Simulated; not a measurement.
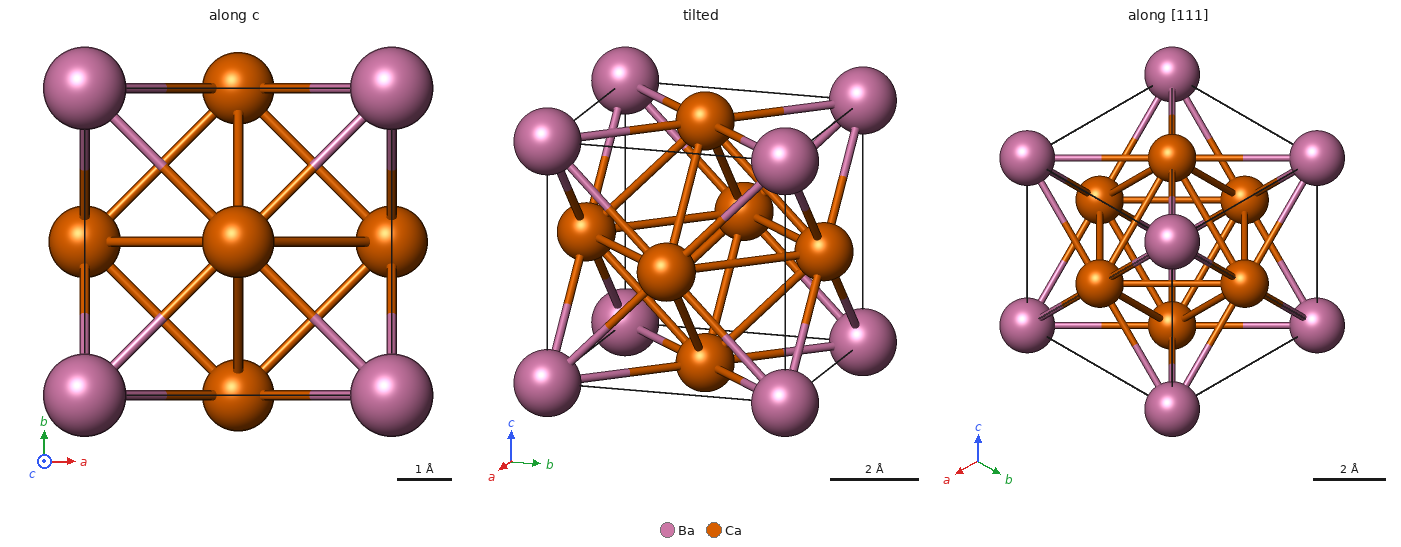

Drawn in the ball-and-stick manner and seen along the c axis, slightly off an axis and along [111]. The conventional unit cell is drawn as a box.

Notes on the structure:

The formula is BaCa3. It belongs to space group Pm-3m (No. 221) and has a primitive cubic lattice. The arrangement is known as Cu₃Au (L1₂) type. One cell contains 1 Ba, 3 Ca, 4 atoms in all. The neighbours of Ba are twelve Ca in a cuboctahedral arrangement at about 4.1 Å. The coordination shell of Ca holds eight Ca and four Ba in a cuboctahedral arrangement (about 4.1 Å to Ca, 4.1 Å to Ba). The bonds build a three-dimensional framework.

The structure comes from a structure listed in the Materials Project, with elements exchanged, so it need not be a known form of the compound. The cell was then strained or its atoms displaced on purpose. It was run through an electronic-structure code as a DFT input.

The PBEsol single point behind this (4 atoms in its input) took 17 s (wall time) on one thread (processor not recorded). The program was a development build.
